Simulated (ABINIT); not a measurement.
**Zero-point renormalisation of the gap of BaS by perturbation theory**

Aim: the zero-point and thermal shift of the gap of BaS in non-adiabatic Allen–Heine–Cardona theory.

Main program and level: ABINIT 10.8.3; DFT LDA, scalar-relativistic, plane waves, PseudoDojo norm-conserving pseudopotentials.

### 1. The structure

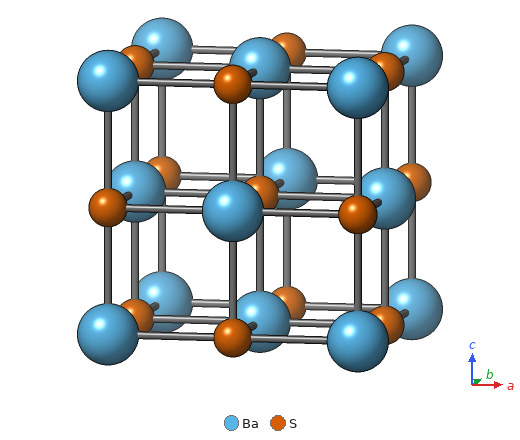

Start, viewed slightly off an axis; barium blue, sulfur orange. This picture shows the conventional cell, with its axes. Some periodic images of atoms are drawn too.

### 2. Relaxation

Band edges move by tens of meV for each per cent of volume, so cell and ions are relaxed before anything is read from the bands.

Input file relax.abi:

```
# relaxation
ionmov 2
optcell 2
ecutsm 0.5
dilatmx 1.08
ntime 40
tolmxf 2.0d-06
tolvrs 1.0d-14
prtwf 0
prtden 0
chksymtnons 0

# basis, mesh and filling
ecut 28.5
ngkpt 6 6 6
nshiftk 1
shiftk 0.0 0.0 0.0
istwfk *1
occopt 1
nband 8
nstep 100
diemac 9.0
prtebands 0
prtgsr 0

# cell and atoms
acell 3*1.0 Angstrom
rprim 
    -3.19375 0.0 3.19375
    0.0 3.19375 3.19375
    -3.19375 3.19375 0.0
ntypat 2
znucl 56 16
natom 2
typat 1 2
xred 
    0.0 0.0 0.0
    0.5 0.5 0.5
pp_dirpath "./pseudo"
pseudos "Ba.upf, S.upf"
```

The run is started by

```
> OMP_NUM_THREADS=1 mpirun -n 4 abinit relax.abi > relax.log
```

Numbers of over 12 decimals in the logs are rounded to 6 here.

Log:

```text
- input  file    -> relax.abi
- output file    -> relax.abo
- root for input  files -> relaxi
- root for output files -> relaxo

 Symmetries : space group Fm -3 m (#225); Bravais cF (face-center cubic)
================================================================================
 Values of the parameters that define the memory need of the present run
     intxc =       0    ionmov =       2      iscf =       7    lmnmax =       6
[...]
0.01389    0.11111    0.11111    0.05556
           xangst      0.0000000000E+00  0.0000000000E+00  0.0000000000E+00
[...]
xcart      0.0000000000E+00  0.0000000000E+00  0.0000000000E+00
                      -5.9387355338E+00  5.9387355338E+00  5.9387355338E+00
             xred      0.0000000000E+00  0.0000000000E+00  0.0000000000E+00
                       5.0000000000E-01  5.0000000000E-01  5.0000000000E-01
            znucl       56.00000   16.00000

================================================================================
[key lines of the parts left out:]
pressure_GPa:  -4.3804E-05
Total energy (etotal) [Ha]= -3.93850100002578E+01
```

Wall time 36 s (4 MPI ranks of Arm Neoverse N1, shared host); peak memory 0.09 GiB; 2.4 min of CPU time.

Relaxation path:

```tsv
step	energy less that of the first step (eV)	largest force (eV/Å)	volume (Å³)
1	0.0000	0.0000	65.15
2	-0.0056	0.0000	64.72
3	-0.0219	0.0000	61.88
4	-0.0220	0.0000	62.09
5	-0.0220	0.0000	62.07
```

```tsv
conventional cell, symmetrised	before	after	change
a (Å)	6.388	6.285	-1.6 %
b (Å)	6.388	6.285	-1.6 %
c (Å)	6.388	6.285	-1.6 %
volume (Å³/atom)	32.58	31.04	-4.7 %
```

The relaxed structure:

```
Ba S
1.0
    -3.14264    0.00000    3.14264
     0.00000    3.14264    3.14264
    -3.14264    3.14264    0.00000
Ba S
1 1
Direct
  0.00000 0.00000 0.00000
  0.50000 0.50000 0.50000
```

Numbers from this step:

```
free energy     : -1071.7207 eV
volume per atom : 31.04 Å³
pressure        : -4.38e-5 GPa
```

The cell shrank by 4.7 % in volume.

### 3. Ground state

The ground state, with its potential written out for the Sternheimer part of the self-energy.

Input file gs.abi:

```
# ground state
tolvrs 1.0d-16
prtden 1
prtwf 1

# basis, mesh and filling
ecut 28.5
ngkpt 8 8 8
nshiftk 1
shiftk 0.0 0.0 0.0
istwfk *1
occopt 1
nband 8
nstep 100
diemac 9.0
prtebands 0
prtgsr 0

# cell and atoms
acell 3*1.0 Angstrom
rprim 
    -3.142643506 0.0 3.142643506
    0.0 3.142643506 3.142643506
    -3.142643506 3.142643506 0.0
ntypat 2
znucl 56 16
natom 2
typat 1 2
xred 
    0.0 0.0 0.0
    0.5 0.5 0.5
pp_dirpath "./pseudo"
pseudos "Ba.upf, S.upf"

prtpot 1
```

The run is started by

```
> OMP_NUM_THREADS=1 mpirun -n 4 abinit gs.abi > gs.log
```

Log:

```text
- input  file    -> gs.abi
- output file    -> gs.abo
- root for input  files -> gsi
- root for output files -> gso

 Symmetries : space group Fm -3 m (#225); Bravais cF (face-center cubic)
================================================================================
 Values of the parameters that define the memory need of the present run
     intxc =       0    ionmov =       0      iscf =       7    lmnmax =       6
     lnmax =       6     mgfft =      45  mpssoang =       3    mqgrid =    3001
[...]
0.04688    0.09375    0.04688    0.02344    0.01172
           xangst      0.0000000000E+00  0.0000000000E+00  0.0000000000E+00
[...]
xcart      0.0000000000E+00  0.0000000000E+00  0.0000000000E+00
                      -5.9387355377E+00  5.9387355377E+00  5.9387355377E+00
             xred      0.0000000000E+00  0.0000000000E+00  0.0000000000E+00
                       5.0000000000E-01  5.0000000000E-01  5.0000000000E-01
            znucl       56.00000   16.00000

================================================================================
[key lines of the parts left out:]
pressure_GPa:  -6.5040E-03
```

Wall time 19 s (4 MPI ranks); peak memory 0.09 GiB; 77 s of CPU time.

Numbers from this step:

```yaml
free_energy: -1071.7210 eV
pressure: -0.006504 GPa
```

The run ends at a pressure of -0.01 GPa.

### 4. Linear response on the coarse mesh

Phonons and first-order potentials on the 4×4×4 mesh, with the field response for the long-range dipole terms.

Input file dfpt.abi:

```
ndtset 9

# common to the responses
getwfk_filepath "gso_WFK"
nqpt 1
kptopt 3
rfphon 1
rfatpol 1 2
rfdir 1 1 1
tolvrs 1.0d-08
prtpot 1
prtwf 0
prepgkk 0

# d/dk
qpt1 0.0 0.0 0.0
kptopt1 2
rfphon1 0
rfelfd1 2
iscf1 -3
tolvrs1 0.0
tolwfr1 1.0d-18
prtwf1 1
prtpot1 0

# zone centre: displacements and field
qpt2 0.0 0.0 0.0
kptopt2 2
rfelfd2 3
getddk2 1

# the other wavevectors
qpt3 0.25 0.0 0.0
qpt4 0.5 0.0 0.0
qpt5 0.25 0.25 0.0
qpt6 0.5 0.25 0.0
qpt7 -0.25 0.25 0.0
qpt8 0.5 0.5 0.0
qpt9 -0.25 0.5 0.25
getwfq_filepath3 "gso_WFK"
getwfq_filepath4 "gso_WFK"
getwfq_filepath5 "gso_WFK"
getwfq_filepath6 "gso_WFK"
getwfq_filepath7 "gso_WFK"
getwfq_filepath8 "gso_WFK"
getwfq_filepath9 "gso_WFK"

# basis, mesh and filling
ecut 28.5
ngkpt 8 8 8
nshiftk 1
shiftk 0.0 0.0 0.0
istwfk *1
occopt 1
nband 8
nstep 100
diemac 9.0
prtebands 0
prtgsr 0

# cell and atoms
acell 3*1.0 Angstrom
rprim 
    -3.142643506 0.0 3.142643506
    0.0 3.142643506 3.142643506
    -3.142643506 3.142643506 0.0
ntypat 2
znucl 56 16
natom 2
typat 1 2
xred 
    0.0 0.0 0.0
    0.5 0.5 0.5
pp_dirpath "./pseudo"
pseudos "Ba.upf, S.upf"
```

The run is started by

```
> OMP_NUM_THREADS=1 mpirun -n 4 abinit dfpt.abi > dfpt.log
```

Log:

```text
- input  file    -> dfpt.abi
- output file    -> dfpt.abo
- root for input  files -> dfpti
- root for output files -> dfpto

 DATASET    1 : space group Fm -3 m (#225); Bravais cF (face-center cubic)
================================================================================
 Values of the parameters that define the memory need for DATASET  1 (RF).
     intxc =       0      iscf =      -3    lmnmax =       6     lnmax =       6
     mgfft =      45  mpssoang =       3    mqgrid =    3001     natom =       2
[...]
[...]
                       outvars : Printing only first  50 k-points.
           xangst      0.0000000000E+00  0.0000000000E+00  0.0000000000E+00
[...]
xcart      0.0000000000E+00  0.0000000000E+00  0.0000000000E+00
                      -5.9387355377E+00  5.9387355377E+00  5.9387355377E+00
             xred      0.0000000000E+00  0.0000000000E+00  0.0000000000E+00
                       5.0000000000E-01  5.0000000000E-01  5.0000000000E-01
            znucl       56.00000   16.00000

================================================================================
```

Wall time 1.7 h (4 MPI ranks); peak memory 0.26 GiB.

ε∞:

```
5.20 0.00 0.00
0.00 5.20 0.00
0.00 0.00 5.20
```

The ε∞ is isotropic, 5.20.

### 5. Bands for the sum, k-mesh 4×4×4

The sum over wavevectors needs wavefunctions at k + q, with a few empty bands.

Input file nscf4_18.abi:

```
# bands on the mesh of the sum
iscf -2
getden_filepath "gso_DEN"
tolwfr 1.0d-16
nbdbuf 4
prtwf 1

# basis, mesh and filling
ecut 28.5
ngkpt 4 4 4
nshiftk 1
shiftk 0.0 0.0 0.0
istwfk *1
occopt 1
nband 22
nstep 100
diemac 9.0
prtebands 0
prtgsr 0

# cell and atoms
acell 3*1.0 Angstrom
rprim 
    -3.142643506 0.0 3.142643506
    0.0 3.142643506 3.142643506
    -3.142643506 3.142643506 0.0
ntypat 2
znucl 56 16
natom 2
typat 1 2
xred 
    0.0 0.0 0.0
    0.5 0.5 0.5
pp_dirpath "./pseudo"
pseudos "Ba.upf, S.upf"
```

The run is started by

```
> OMP_NUM_THREADS=1 mpirun -n 4 abinit nscf4_18.abi > nscf4_18.log
```

Log:

```text
- input  file    -> nscf4_18.abi
- output file    -> nscf4_18.abo
- root for input  files -> nscf4_18i
- root for output files -> nscf4_18o

 Symmetries : space group Fm -3 m (#225); Bravais cF (face-center cubic)
================================================================================
 Values of the parameters that define the memory need of the present run
     intxc =       0    ionmov =       0      iscf =      -2    lmnmax =       6
     lnmax =       6     mgfft =      45  mpssoang =       3    mqgrid =    3001
[...]
typat      1  2
              wtk        0.01563    0.12500    0.06250    0.09375    0.37500    0.18750
                         0.04688    0.09375
           xangst      0.0000000000E+00  0.0000000000E+00  0.0000000000E+00
[...]
xcart      0.0000000000E+00  0.0000000000E+00  0.0000000000E+00
                      -5.9387355377E+00  5.9387355377E+00  5.9387355377E+00
             xred      0.0000000000E+00  0.0000000000E+00  0.0000000000E+00
                       5.0000000000E-01  5.0000000000E-01  5.0000000000E-01
            znucl       56.00000   16.00000

================================================================================
```

It took 10 s on 4 MPI ranks; peak memory 0.07 GiB.

This step gave:

```yaml
gap_on_the_mesh_of_this_run: 1.861 eV
```

### 6. Self-energy, k-mesh 4×4×4, fine mesh 4×4×4

The Fan–Migdal and Debye–Waller terms at the band edges. High empty bands enter by the Sternheimer equation, and the divergence of polar coupling at the zone centre is integrated analytically.

Input file eph_q4.abi:

```
# electron-phonon self-energy
optdriver 7
eph_task 4
getddb_filepath "merged_DDB"
getdvdb_filepath "merged_DVDB"
getwfk_filepath "nscf4_18o_WFK"
getpot_filepath "gso_POT"
ddb_ngqpt 4 4 4
eph_ngqpt_fine 4 4 4
eph_stern 1
eph_intmeth 1
zcut 0.01 eV
tmesh 0.0 100.0 9
gw_qprange 0
symsigma 1
eph_frohl_ntheta 12
nfreqsp 241
freqspmax 2.4 eV
prtphdos 0
mixprec 1
boxcutmin 1.1
tolwfr 1.0d-14

# basis, mesh and filling
ecut 28.5
ngkpt 4 4 4
nshiftk 1
shiftk 0.0 0.0 0.0
istwfk *1
occopt 1
nband 18
nstep 100
diemac 9.0
prtebands 0
prtgsr 0

# cell and atoms
acell 3*1.0 Angstrom
rprim 
    -3.142643506 0.0 3.142643506
    0.0 3.142643506 3.142643506
    -3.142643506 3.142643506 0.0
ntypat 2
znucl 56 16
natom 2
typat 1 2
xred 
    0.0 0.0 0.0
    0.5 0.5 0.5
pp_dirpath "./pseudo"
pseudos "Ba.upf, S.upf"
```

Input file mrgddb.in:

```
merged_DDB
merged
8
dfpto_DS2_DDB
dfpto_DS3_DDB
dfpto_DS4_DDB
dfpto_DS5_DDB
dfpto_DS6_DDB
dfpto_DS7_DDB
dfpto_DS8_DDB
dfpto_DS9_DDB
```

Input file mrgdv.in:

```
merged_DVDB
merged
28
dfpto_DS2_POT1
dfpto_DS2_POT4
dfpto_DS3_POT1
dfpto_DS3_POT2
dfpto_DS3_POT4
dfpto_DS3_POT5
dfpto_DS4_POT1
dfpto_DS4_POT2
dfpto_DS4_POT4
dfpto_DS4_POT5
dfpto_DS5_POT1
dfpto_DS5_POT4
dfpto_DS6_POT1
dfpto_DS6_POT2
dfpto_DS6_POT3
dfpto_DS6_POT4
dfpto_DS6_POT5
dfpto_DS6_POT6
dfpto_DS7_POT1
dfpto_DS7_POT3
dfpto_DS7_POT4
dfpto_DS7_POT6
dfpto_DS8_POT1
dfpto_DS8_POT4
dfpto_DS9_POT1
dfpto_DS9_POT2
dfpto_DS9_POT4
dfpto_DS9_POT5
```

The run is started by

```
> OMP_NUM_THREADS=1 mpirun -n 4 abinit eph_q4.abi > eph_q4.log
```

Log:

```text
- input  file    -> eph_q4.abi
- output file    -> eph_q4.abo
- root for input  files -> eph_q4i
- root for output files -> eph_q4o

 Symmetries : space group Fm -3 m (#225); Bravais cF (face-center cubic)
================================================================================
 Values of the parameters that define the memory need of the present run
     intxc =       0    ionmov =       0      iscf =       7    lmnmax =       6
     lnmax =       6     mgfft =      24  mpssoang =       3    mqgrid =    3001
[...]
tolwfr      1.00000000E-14
            tmesh      0.00000000E+00  1.00000000E+02  9.00000000E+00
            typat      1  2
           xangst      0.0000000000E+00  0.0000000000E+00  0.0000000000E+00
[...]
xcart      0.0000000000E+00  0.0000000000E+00  0.0000000000E+00
                      -5.9387355377E+00  5.9387355377E+00  5.9387355377E+00
             xred      0.0000000000E+00  0.0000000000E+00  0.0000000000E+00
                       5.0000000000E-01  5.0000000000E-01  5.0000000000E-01
             zcut      3.67493222E-04 Hartree
            znucl       56.00000   16.00000

================================================================================
```

Run time: 9.4 s. Hardware: 4 MPI ranks; peak memory 0.09 GiB; 37 s of CPU time.

Bands 1 to 8 are filled; E_QP and Z are left blank where the level sits near a pole and the linearised equation fails. Self energy, by row:

```tsv
T (K)	k1	k2	k3	band	E_KS (eV)	E_QP (eV)	E_QP - E_KS (eV)	Re Sigma(E_KS) (eV)	Im Sigma(E_KS) (eV)	Z	Fan-Migdal (eV)	Debye-Waller (eV)
0	0	0	0	6	3.868	4.014	0.146	0.157	-0.001	0.931	-0.2	0.357
0	0	0	0	7	3.868	4.014	0.146	0.157	-0.001	0.931	-0.2	0.357
0	0	0	0	8	3.868	4.014	0.146	0.157	-0.001	0.931	-0.2	0.357
0	0	0	0	9	7.434	7.278	-0.156	-0.16	0	0.974	-0.353	0.193
300	0	0	0	6	3.868	4.021	0.153	0.189	-0.002	0.813	-0.921	1.11
300	0	0	0	7	3.868	4.021	0.153	0.189	-0.002	0.813	-0.921	1.11
300	0	0	0	8	3.868	4.021	0.153	0.189	-0.002	0.813	-0.921	1.11
300	0	0	0	9	7.434	7.244	-0.19	-0.207	-0.001	0.914	-0.892	0.684
600	0	0	0	6	3.868	4.03	0.162	0.236	-0.005	0.685	-1.914	2.15
600	0	0	0	7	3.868	4.03	0.162	0.236	-0.005	0.685	-1.914	2.15
600	0	0	0	8	3.868	4.03	0.162	0.236	-0.005	0.685	-1.914	2.15
600	0	0	0	9	7.434	7.203	-0.231	-0.273	-0.002	0.846	-1.607	1.334
0	0.5	0.5	0	7	3.768	3.908	0.14	0.158	-0.001	0.886	-0.194	0.352
0	0.5	0.5	0	8	3.768	3.908	0.14	0.158	-0.001	0.886	-0.194	0.352
0	0.5	0.5	0	9	5.73	5.602	-0.128	-0.13	0	0.979	-0.142	0.012
300	0.5	0.5	0	7	3.768	3.892	0.123	0.198	-0.006	0.625	-0.939	1.137
300	0.5	0.5	0	8	3.768	3.892	0.123	0.198	-0.006	0.625	-0.939	1.137
300	0.5	0.5	0	9	5.73	5.628	-0.102	-0.109	-0.001	0.936	-0.144	0.035
600	0.5	0.5	0	7	3.768	-	-	0.256	-0.014	-	-1.951	2.207
600	0.5	0.5	0	8	3.768	-	-	0.256	-0.014	-	-1.951	2.207
600	0.5	0.5	0	9	5.73	5.658	-0.071	-0.081	-0.001	0.883	-0.148	0.067
```

Non-adiabatic Allen-Heine-Cardona theory, fixed cell. Table of shift of the fundamental gap, on the mass shell by temperature:

```tsv
temperature (K)	shift of the fundamental gap, on the mass shell (meV)
0	-287
100	-287
200	-292
300	-298
400	-304
500	-310
600	-317
700	-323
800	-331
```

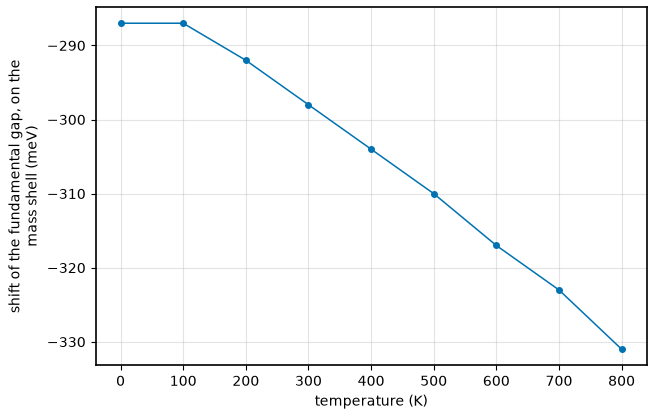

Shift of the fundamental gap, on the mass shell against temperature.

### 7. Self-energy, k-mesh 8×8×8, fine mesh 8×8×8

A denser mesh for the sum, with the potentials interpolated from the coarse one.

eph_q8.abi, as its differences from eph_q4.abi of step 6:

```diff
@@ -5,6 +5,6 @@
 getdvdb_filepath "merged_DVDB"
-getwfk_filepath "nscf4_18o_WFK"
+getwfk_filepath "nscf8_18o_WFK"
 getpot_filepath "gso_POT"
 ddb_ngqpt 4 4 4
-eph_ngqpt_fine 4 4 4
+eph_ngqpt_fine 8 8 8
 eph_stern 1
@@ -25,3 +25,3 @@
 ecut 28.5
-ngkpt 4 4 4
+ngkpt 8 8 8
 nshiftk 1
```

The run is started by

```
> OMP_NUM_THREADS=1 mpirun -n 4 abinit eph_q8.abi > eph_q8.log
```

Log:

```text
- input  file    -> eph_q8.abi
- output file    -> eph_q8.abo
- root for input  files -> eph_q8i
- root for output files -> eph_q8o

 Symmetries : space group Fm -3 m (#225); Bravais cF (face-center cubic)
================================================================================
 Values of the parameters that define the memory need of the present run
     intxc =       0    ionmov =       0      iscf =       7    lmnmax =       6
     lnmax =       6     mgfft =      24  mpssoang =       3    mqgrid =    3001
[...]
tolwfr      1.00000000E-14
            tmesh      0.00000000E+00  1.00000000E+02  9.00000000E+00
            typat      1  2
           xangst      0.0000000000E+00  0.0000000000E+00  0.0000000000E+00
[...]
xcart      0.0000000000E+00  0.0000000000E+00  0.0000000000E+00
                      -5.9387355377E+00  5.9387355377E+00  5.9387355377E+00
             xred      0.0000000000E+00  0.0000000000E+00  0.0000000000E+00
                       5.0000000000E-01  5.0000000000E-01  5.0000000000E-01
             zcut      3.67493222E-04 Hartree
            znucl       56.00000   16.00000

================================================================================
```

The job ended after 26 s (4 MPI ranks; peak memory 0.1 GiB).

Bands 1 to 8 are filled; E_QP and Z are left blank where the level sits near a pole and the linearised equation fails. Self energy, by row:

```tsv
T (K)	k1	k2	k3	band	E_KS (eV)	E_QP (eV)	E_QP - E_KS (eV)	Re Sigma(E_KS) (eV)	Im Sigma(E_KS) (eV)	Z	Fan-Migdal (eV)	Debye-Waller (eV)
0	0	0	0	6	3.868	3.955	0.087	0.1	-0.001	0.874	-0.262	0.362
0	0	0	0	7	3.868	3.955	0.087	0.1	-0.001	0.874	-0.262	0.362
0	0	0	0	8	3.868	3.955	0.087	0.1	-0.001	0.874	-0.262	0.362
0	0	0	0	9	7.434	7.345	-0.089	-0.097	-0.001	0.924	-0.293	0.196
300	0	0	0	6	3.868	3.967	0.099	0.145	-0.005	0.687	-1.034	1.179
300	0	0	0	7	3.868	3.967	0.099	0.145	-0.005	0.687	-1.034	1.179
300	0	0	0	8	3.868	3.967	0.099	0.145	-0.005	0.687	-1.034	1.179
300	0	0	0	9	7.434	7.318	-0.116	-0.153	-0.003	0.761	-0.885	0.732
600	0	0	0	6	3.868	3.979	0.111	0.217	-0.01	0.51	-2.072	2.289
600	0	0	0	7	3.868	3.979	0.111	0.217	-0.01	0.51	-2.072	2.289
600	0	0	0	8	3.868	3.979	0.111	0.217	-0.01	0.51	-2.072	2.289
600	0	0	0	9	7.434	7.29	-0.144	-0.232	-0.006	0.62	-1.662	1.43
0	0.5	0.5	0	7	3.768	3.863	0.095	0.1	-0.004	0.95	-0.257	0.357
0	0.5	0.5	0	8	3.768	3.863	0.095	0.1	-0.004	0.95	-0.257	0.357
0	0.5	0.5	0	9	5.73	5.663	-0.066	-0.069	0	0.96	-0.081	0.012
300	0.5	0.5	0	7	3.768	-	-	0.147	-0.022	-	-1.064	1.211
300	0.5	0.5	0	8	3.768	-	-	0.147	-0.022	-	-1.064	1.211
300	0.5	0.5	0	9	5.73	5.678	-0.052	-0.058	-0.001	0.897	-0.095	0.037
600	0.5	0.5	0	7	3.768	-	-	0.222	-0.051	-	-2.133	2.355
600	0.5	0.5	0	8	3.768	-	-	0.222	-0.051	-	-2.133	2.355
600	0.5	0.5	0	9	5.73	5.692	-0.037	-0.046	-0.002	0.816	-0.117	0.071
```

Non-adiabatic Allen-Heine-Cardona theory, fixed cell. The shift of the fundamental gap, on the mass shell by temperature:

```tsv
temperature (K)	shift of the fundamental gap, on the mass shell (meV)
0	-169
100	-172
200	-185
300	-203
400	-222
500	-242
600	-263
700	-283
800	-304
```

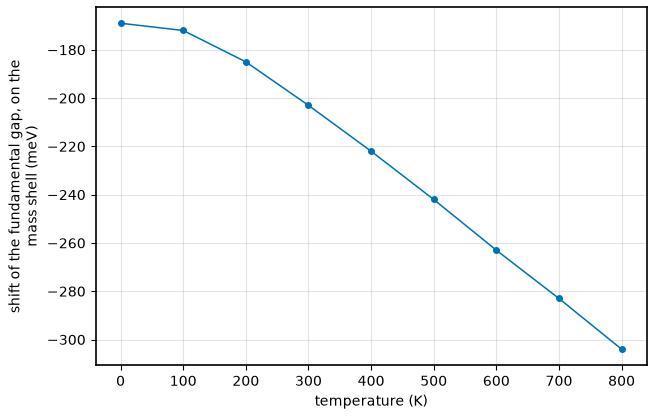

Shift of the fundamental gap, on the mass shell against temperature.

On the mass shell the zero-point shift moves by +118 meV from the mesh before.

[end of part 1 of 2]

[Launcher and loader lines and one remark on files are left out of these logs.]

[Logs are printed without paths, hosts, clocks, repeated set-up lines and the standing remarks that a program may print on its own settings, such as how far it seeks lower states.]

[Hosts, paths, dates, database ids (printed as entryN), source tags and the programs' standing remarks are cut or masked in the printed files.]
